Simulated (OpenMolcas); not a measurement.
## Multiconfigurational calculation for Mn³⁺

System: Mn³⁺, among 6 point charges of −1.5 e at 1.77 Å, trigonal antiprism (D3d), axial distortion 1.16, whose field is part of the energies.
Method: state-averaged SS-CASPT2, IPEA shift 0.25, imaginary shift 0.1 hartree, closed shells 3s 3p correlated, active space 4 electrons in the shell 3d, basis ANO-RCC-VDZP, DKH2 scalar Hamiltonian, spin-orbit coupling by RASSI with atomic mean-field integrals (OpenMolcas).

## Key numbers

| quantity | value |
| --- | --- |
| outcome | converged |
| energy of the lowest spin-free term | −1163.76876 hartree |
| energy of the lowest spin-orbit level | −1163.77037 hartree |
| CASPT2 correlation energy | −0.2642 hartree |
| largest spread among components of a term | 105.5 cm⁻¹ |
| lowest reference weight | 0.946 |
| hardware | 1 thread of Arm Neoverse V2, 24 GiB of memory available, shared host |
| wall time | 5.4 s |
| peak memory | 0.35 GiB |

## Notes

The components of ¹E, which symmetry makes degenerate, are split by 106 cm⁻¹ in CASPT2, and those of 5 more by over 50 cm⁻¹. This is an artefact; the levels of such states rest on averages and are uncertain by about as much. Limits: point charges lack covalency, field too small at true ligand charges; small active space favours high spin, ground spin may be wrong.

## The input
```
&GATEWAY
Coord
1

Mn 0.0 0.0 0.0
Basis=ANO-RCC-VDZP
Group=XYZ
NoMove
AngMom=0.0 0.0 0.0
AMFI
XField
3 Angstrom 0
0.000000 1.583942 0.789955 -1.500000
1.371734 -0.791971 0.789955 -1.500000
1.371734 0.791971 -0.789955 -1.500000
&SEWARD
&RASSCF
FileOrb=start.orb
Symmetry=1
Spin=5
nActEl=4 0 0
Inactive=3 6
Ras2=5 0
CIRoot=5 5 1
SDav=5
CIMx=300
Iter=120 100
PrWF=0.3
OrbListing=Nothing
MaxOrb=0
>>> COPY $Project.JobIph JOB001
&RASSCF
FileOrb=start.orb
Symmetry=1
Spin=3
nActEl=4 0 0
Inactive=3 6
Ras2=5 0
CIRoot=45 45 1
SDav=45
CIMx=300
Iter=120 100
PrWF=0.3
OrbListing=Nothing
MaxOrb=0
>>> COPY $Project.JobIph JOB002
&RASSCF
FileOrb=start.orb
Symmetry=1
Spin=1
nActEl=4 0 0
Inactive=3 6
Ras2=5 0
CIRoot=50 50 1
SDav=50
CIMx=300
Iter=120 100
PrWF=0.3
OrbListing=Nothing
MaxOrb=0
>>> COPY $Project.JobIph JOB003
&RASSI
NrOfJobIphs=3 5 45 50
1 2 3 4 5
1 2 3 4 5 6 7 8 9 10 11 12 13 14 15 16 17 18 19 20 21 22 23 24 25 26 27
28 29 30 31 32 33 34 35 36 37 38 39 40 41 42 43 44 45
1 2 3 4 5 6 7 8 9 10 11 12 13 14 15 16 17 18 19 20 21 22 23 24 25 26 27
28 29 30 31 32 33 34 35 36 37 38 39 40 41 42 43 44 45 46 47 48 49 50
IphNames
JOB001
JOB002
JOB003
EJob
SpinOrbit
DIPRint=1.0
SOCoupling=1000.0
Subsets=2
Property=9
'ANGMOM' 1 'ANGMOM' 2 'ANGMOM' 3 'MLTPL  1' 1 'MLTPL  1' 2 'MLTPL  1' 3
'AMFI' 1 'AMFI' 2 'AMFI' 3
SOProperty=3
'ANGMOM' 1 'ANGMOM' 2 'ANGMOM' 3
>>> COPY JOB001 $Project.JobIph
&CASPT2
Multistate=5 1 2 3 4 5
NoMult
Frozen=2 3
IPEA=0.25
Imaginary=0.1
MaxIter=60
WThr=0.0 0.3 0.05
PrWF=0.5
NoMix
>>> COPY JOB002 $Project.JobIph
&CASPT2
Multistate=45 1 2 3 4 5 6 7 8 9 10 11 12 13 14 15 16 17 18 19 20 21 22
23 24 25 26 27 28 29 30 31 32 33 34 35 36 37 38 39 40 41 42 43 44 45
NoMult
Frozen=2 3
IPEA=0.25
Imaginary=0.1
MaxIter=60
WThr=0.0 0.3 0.05
PrWF=0.5
NoMix
>>> COPY JOB003 $Project.JobIph
&CASPT2
Multistate=50 1 2 3 4 5 6 7 8 9 10 11 12 13 14 15 16 17 18 19 20 21 22
23 24 25 26 27 28 29 30 31 32 33 34 35 36 37 38 39 40 41 42 43 44 45 46
47 48 49 50
NoMult
Frozen=2 3
IPEA=0.25
Imaginary=0.1
MaxIter=60
WThr=0.0 0.3 0.05
PrWF=0.5
NoMix
```

The file start.orb holds starting orbitals from an earlier step. A driver script formed the levels outside the program, from RASSI's spin-orbit matrix and the CASPT2 energies (for multi-state variants, the effective Hamiltonian), averaged over the components of each term or state. The log and the time are those of the CASPT2 step.

Command:
```bash
OMP_NUM_THREADS=1 MOLCAS_MEM=1689 MOLCAS_PROJECT=a pymolcas a.inp > a.log  # once for each step of the input, in one work folder
```

## The program's output (extracts)
```
--- CASPT2 ---
Orbital specifications:
      -----------------------

      Symmetry species                           1   2
                                                ag  au
      Frozen orbitals                            2   3
      Inactive orbitals                          1   3
      Active orbitals                            5   0
      Secondary orbitals                         7  13
      Deleted orbitals                           0   0
      Number of basis functions                 15  19
Type of calculation                        SS-CASPT2
      Fock operator                              state-specific
      IPEA shift                                 0.25
      Real shift                                 0.00
      Imaginary shift                            0.10
      The input orbitals will be transformed to quasi-canonical
Reference energy:       -1163.5045227786
      E2 (Non-variational):      -0.2640897041
      Shift correction:          -0.0000864070
      E2 (Variational):          -0.2641761111
      Total energy:           -1163.7686988897
      Residual norm:              0.0000002965
      Reference weight:           0.95923
      Contributions to the CASPT2 correlation energy
      Active & Virtual Only:         -0.0340546491
      One Inactive Excited:          -0.1282848082
      Two Inactive Excited:          -0.1017502467
Reference energy:       -1163.5045227779
      E2 (Non-variational):      -0.2642160041
      Shift correction:          -0.0000876800
      E2 (Variational):          -0.2643036840
      Total energy:           -1163.7688264619
      Residual norm:              0.0000003351
      Reference weight:           0.95915
      Contributions to the CASPT2 correlation energy
      Active & Virtual Only:         -0.0341440252
      One Inactive Excited:          -0.1283081745
      Two Inactive Excited:          -0.1017638044
::    CASPT2 Root  1     Total energy:  -1163.76869889
::    CASPT2 Root  2     Total energy:  -1163.76882646
::    CASPT2 Root  3     Total energy:  -1163.73602460
::    CASPT2 Root  4     Total energy:  -1163.73593823
::    CASPT2 Root  5     Total energy:  -1163.71848021
--- CASPT2 ---
Orbital specifications:
      -----------------------

      Symmetry species                           1   2
                                                ag  au
      Frozen orbitals                            2   3
      Inactive orbitals                          1   3
      Active orbitals                            5   0
      Secondary orbitals                         7  13
      Deleted orbitals                           0   0
      Number of basis functions                 15  19
Type of calculation                        SS-CASPT2
      Fock operator                              state-specific
      IPEA shift                                 0.25
      Real shift                                 0.00
      Imaginary shift                            0.10
      The input orbitals will be transformed to quasi-canonical
Reference energy:       -1163.4133453137
      E2 (Non-variational):      -0.2710015445
      Shift correction:          -0.0000975155
      E2 (Variational):          -0.2710990599
      Total energy:           -1163.6844443736
      Residual norm:              0.0000001215
      Reference weight:           0.95729
      Contributions to the CASPT2 correlation energy
      Active & Virtual Only:         -0.0380536922
      One Inactive Excited:          -0.1313787376
      Two Inactive Excited:          -0.1015691146
Reference energy:       -1163.4046342448
      E2 (Non-variational):      -0.2695887959
      Shift correction:          -0.0000927218
      E2 (Variational):          -0.2696815176
      Total energy:           -1163.6743157624
      Residual norm:              0.0000007628
      Reference weight:           0.95742
      Contributions to the CASPT2 correlation energy
      Active & Virtual Only:         -0.0366408236
      One Inactive Excited:          -0.1324858469
      Two Inactive Excited:          -0.1004621253
::    CASPT2 Root  1     Total energy:  -1163.68444437
::    CASPT2 Root  2     Total energy:  -1163.67431576
::    CASPT2 Root  3     Total energy:  -1163.67432004
::    CASPT2 Root  4     Total energy:  -1163.67050172
::    CASPT2 Root  5     Total energy:  -1163.66209125
::    CASPT2 Root  6     Total energy:  -1163.66215829
::    CASPT2 Root  7     Total energy:  -1163.66664082
::    CASPT2 Root  8     Total energy:  -1163.66671208
::    CASPT2 Root  9     Total energy:  -1163.66164666
::    CASPT2 Root 10     Total energy:  -1163.65451903
::    CASPT2 Root 11     Total energy:  -1163.65457515
::    CASPT2 Root 12     Total energy:  -1163.65177181
::    CASPT2 Root 13     Total energy:  -1163.64818235
::    CASPT2 Root 14     Total energy:  -1163.64132302
::    CASPT2 Root 15     Total energy:  -1163.64142617
::    CASPT2 Root 16     Total energy:  -1163.64211240
::    CASPT2 Root 17     Total energy:  -1163.63192749
::    CASPT2 Root 18     Total energy:  -1163.63176738
::    CASPT2 Root 19     Total energy:  -1163.63172733
::    CASPT2 Root 20     Total energy:  -1163.62986244
::    CASPT2 Root 21     Total energy:  -1163.62983459
::    CASPT2 Root 22     Total energy:  -1163.62139922
::    CASPT2 Root 23     Total energy:  -1163.62150143
::    CASPT2 Root 24     Total energy:  -1163.62301442
::    CASPT2 Root 25     Total energy:  -1163.60910227
::    CASPT2 Root 26     Total energy:  -1163.60909502
::    CASPT2 Root 27     Total energy:  -1163.60858137
::    CASPT2 Root 28     Total energy:  -1163.60998023
::    CASPT2 Root 29     Total energy:  -1163.60230600
::    CASPT2 Root 30     Total energy:  -1163.60226972
--- CASPT2 ---
Orbital specifications:
      -----------------------

      Symmetry species                           1   2
                                                ag  au
      Frozen orbitals                            2   3
      Inactive orbitals                          1   3
      Active orbitals                            5   0
      Secondary orbitals                         7  13
      Deleted orbitals                           0   0
      Number of basis functions                 15  19
Type of calculation                        SS-CASPT2
      Fock operator                              state-specific
      IPEA shift                                 0.25
      Real shift                                 0.00
      Imaginary shift                            0.10
      The input orbitals will be transformed to quasi-canonical
Reference energy:       -1163.3538372120
      E2 (Non-variational):      -0.2724402130
      Shift correction:          -0.0000871023
      E2 (Variational):          -0.2725273153
      Total energy:           -1163.6263645272
      Residual norm:              0.0000009319
      Reference weight:           0.95715
      Contributions to the CASPT2 correlation energy
      Active & Virtual Only:         -0.0364783922
      One Inactive Excited:          -0.1366673085
      Two Inactive Excited:          -0.0992945123
Reference energy:       -1163.3538372119
      E2 (Non-variational):      -0.2727608823
      Shift correction:          -0.0001035460
      E2 (Variational):          -0.2728644283
      Total energy:           -1163.6267016402
      Residual norm:              0.0000006967
      Reference weight:           0.95718
      Contributions to the CASPT2 correlation energy
      Active & Virtual Only:         -0.0365088318
      One Inactive Excited:          -0.1368482228
      Two Inactive Excited:          -0.0994038277
::    CASPT2 Root  1     Total energy:  -1163.62636453
::    CASPT2 Root  2     Total energy:  -1163.62670164
::    CASPT2 Root  3     Total energy:  -1163.62370542
::    CASPT2 Root  4     Total energy:  -1163.62964997
::    CASPT2 Root  5     Total energy:  -1163.62968319
::    CASPT2 Root  6     Total energy:  -1163.62273866
::    CASPT2 Root  7     Total energy:  -1163.61187893
::    CASPT2 Root  8     Total energy:  -1163.61623401
::    CASPT2 Root  9     Total energy:  -1163.61640448
::    CASPT2 Root 10     Total energy:  -1163.61689419
::    CASPT2 Root 11     Total energy:  -1163.60329267
::    CASPT2 Root 12     Total energy:  -1163.60308250
::    CASPT2 Root 13     Total energy:  -1163.60133309
::    CASPT2 Root 14     Total energy:  -1163.59079425
::    CASPT2 Root 15     Total energy:  -1163.59092489
::    CASPT2 Root 16     Total energy:  -1163.59427799
::    CASPT2 Root 17     Total energy:  -1163.59444872
::    CASPT2 Root 18     Total energy:  -1163.58343332
::    CASPT2 Root 19     Total energy:  -1163.57753456
::    CASPT2 Root 20     Total energy:  -1163.57777405
::    CASPT2 Root 21     Total energy:  -1163.58118133
::    CASPT2 Root 22     Total energy:  -1163.55569402
::    CASPT2 Root 23     Total energy:  -1163.56768297
::    CASPT2 Root 24     Total energy:  -1163.56788313
::    CASPT2 Root 25     Total energy:  -1163.55630575
::    CASPT2 Root 26     Total energy:  -1163.56081023
::    CASPT2 Root 27     Total energy:  -1163.56100342
::    CASPT2 Root 28     Total energy:  -1163.54921306
::    CASPT2 Root 29     Total energy:  -1163.54144664
::    CASPT2 Root 30     Total energy:  -1163.53525235
```

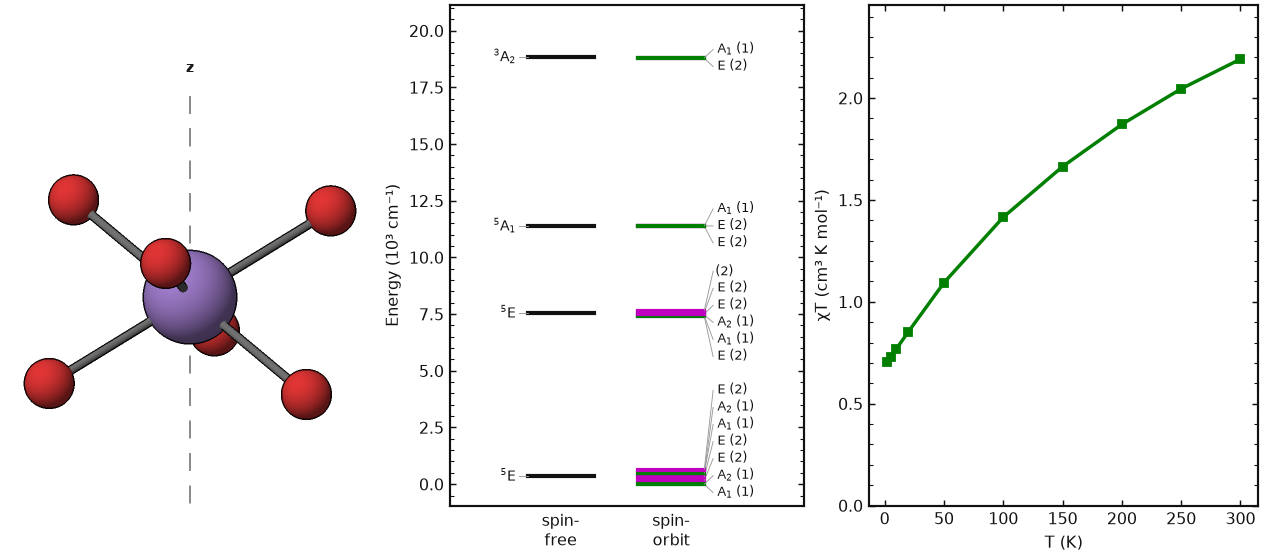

Figure 1. Mn³⁺ (3d⁴) among 6 point charges of −1.5 e at 1.77 Å, arranged as: trigonal antiprism (D3d), axial distortion 1.16, with its levels and susceptibility. Labels give the representation in O, Td, D4 or D3 as the site allows (double group for half-integer spin) where it could be assigned and, in brackets, the degeneracy; spin-free states, where drawn, share the zero of the spin-orbit levels. Powder susceptibility by Van Vleck's formula. The ground level is A₁, non-degenerate, 100 % from states of spin multiplicity 5. The next level lies only 0.13 cm⁻¹ higher, so the two form a quasi-doublet; the first real gap is 165 cm⁻¹. The lowest spin-free state is ⁵E, from the free-ion D term; of the same spin there follow at 7,190 cm⁻¹ (⁵E) and 11,000 cm⁻¹ (⁵A₁) above it. χT is 0.703 cm³ K mol⁻¹ at 2 K and 2.19 at 300 K, an effective moment of 4.19 μB.
